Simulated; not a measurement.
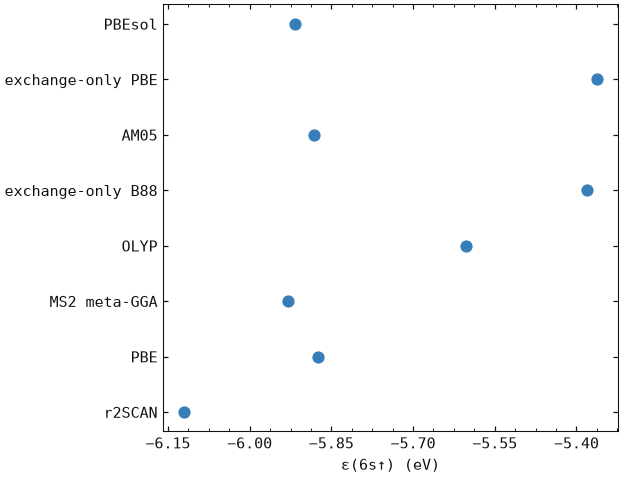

Atomic tantalum (Ta) in the configuration [Xe] 4f14 5d3 6s2 (high spin). All runs are scalar-relativistic, spin-polarised and spherical, computed with the in-house radial solver. The plot shows the eigenvalue (eV) of the 6s up orbital by 8 methods.

> How much do the methods differ, and in which order?

The deepest is r2SCAN (−6.12) and the shallowest exchange-only PBE (−5.36), a spread of 0.760 eV. In order (eV): r2SCAN (−6.12), MS2 meta-GGA (−5.93), PBEsol (−5.92), AM05 (−5.88), PBE (−5.87), OLYP (−5.60), exchange-only B88 (−5.38), exchange-only PBE (−5.36).

Time and hardware: 8 timed runs behind this needed 0.28 to 0.38 s of wall time each (median 0.33 s), on one thread (processor not recorded).
